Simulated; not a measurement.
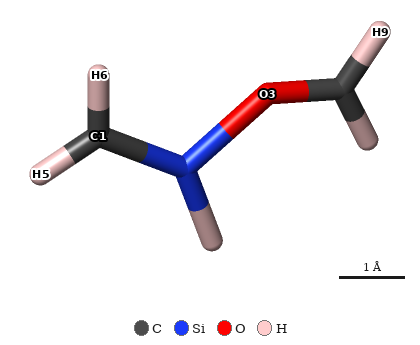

**Figure 1.** The input geometry (stick view, seen at a tilt; atoms are numbered from 1 in the order of the input).

Run report: C2H5OSi (charge +1), single-point calculation

System: C2H5OSi, charge +1.
Method: RKS wB97M-V/def2-TZVPP.

The geometry comes from this level: PBE0-D4/def2-TZVP.

## The input
```yaml
crystal:
  periodic: [false, false, false]
  atoms:
    - {symbol: C, position_ang: [-0.922600, 1.528948, 1.037392]}
    - {symbol: Si, position_ang: [-0.827204, 0.058882, 0.218546]}
    - {symbol: O, position_ang: [0.795737, -0.260929, -0.320831]}
    - {symbol: C, position_ang: [1.348747, -1.179272, -0.943810]}
    - {symbol: H, position_ang: [-1.862348, 1.887288, 1.443473]}
    - {symbol: H, position_ang: [-0.052341, 2.159079, 1.183171]}
    - {symbol: H, position_ang: [-1.684853, -1.057786, -0.193973]}
    - {symbol: H, position_ang: [0.786267, -2.051048, -1.290055]}
    - {symbol: H, position_ang: [2.418596, -1.085160, -1.133915]}
basis:
  gaussian: {orbitals: def2-TZVPP}
total_charge: 1
hamiltonian: {xc: {name: wB97M-V}}
```

Hardware: 2 threads of AMD EPYC, 31 GiB of memory available, shared host.

Launched with:
```bash
dft run in.yaml --threads 2 --pin off --events-out ev --progress --plain --max-ram 4352MiB
```

## Output
```
Functional definition: wB97M-V
  name "wB97M-V"
  cite "Mardirossian & Head-Gordon, J. Chem. Phys. 144, 214110 (2016) doi:10.1063/1.4952647"
  cite "Becke, J. Chem. Phys. 107, 8554 (1997) doi:10.1063/1.475007"
  cite "Vydrov & Van Voorhis, J. Chem. Phys. 133, 244103 (2010) doi:10.1063/1.3521275"
  # Of w^i u^j: cxij and so on, Table III.
  parameter omega = 0.3/bohr
  parameter cx = 0.15
  parameter cx01 = 1.007
  parameter cx10 = 0.259
  parameter css00 = 0.443
  parameter css04 = -1.437
  parameter css10 = -4.535
  parameter css20 = -3.390
  parameter css43 = 4.278
  parameter cos00 = 1.000
  parameter cos10 = 1.358
  parameter cos20 = 2.924
  parameter cos21 = -8.812
  parameter cos60 = -1.390
  parameter cos61 = 9.142
  parameter b = 6.0
  parameter c = 0.01
  gx(w, u) = 1 - cx + cx01*u + cx10*w
  gss(w, u) = css00 + css04*u^4 + css10*w + css20*w^2 + css43*w^4*u^3
  gos(w, u) = cos00 + cos10*w + (cos20 + cos21*u)*w^2 + (cos60 + cos61*u)*w^6
  exchange = spin_sum(e_x_unif_sr(omega)*gx(b97_w, b97_u_x)) + cx*exact_x_sr(omega) + exact_x_lr(omega)
  correlation = spin_sum(e_c_pw_mod_same_spin*gss(b97_w, b97_u_same))
      + integral(e_c_pw_mod_opposite_spin*gos(b97_w_opposite, b97_u_opposite)) + vv10(b, c)
1097 factors; their error is unknown
262 factors; integrals over basis functions are off by at most 1.0e-5 eV
mean field evaluation 1: about -12057.2321 eV, gradient 8.0e1 eV
mean field evaluation 2: about -12051.3488 eV, gradient 9.3e1 eV
mean field evaluation 4: about -12070.0861 eV, gradient 4.1e0 eV
mean field evaluation 8: about -12070.1409 eV, gradient 2.2e-1 eV
mean field evaluation 16: about -12070.1366 eV, gradient 2.6e-4 eV
mean field -12070.13662546 eV, -443.5693395532 hartree, gradient 4.3e-5 eV, S^2 0.000000; 0 other end points of the search recorded, 0 dependent functions left out
reference -12070.13667326 eV, -443.5693413096 hartree; 19, 19 occupied and 186, 186 virtual orbitals, 1097 factors
Total energy: -12070.13667326 eV, -443.5693413096 hartree
```

## Key numbers

```json
{"quantity": "outcome", "value": "converged"}
{"quantity": "total energy", "value": "−12070.1367 eV"}
{"quantity": "SCF solution under orbital rotations", "value": "stable"}
{"quantity": "wall time", "value": "3 s (CPU time 5.9 s)"}
{"quantity": "peak memory", "value": "0.43 GiB"}
```
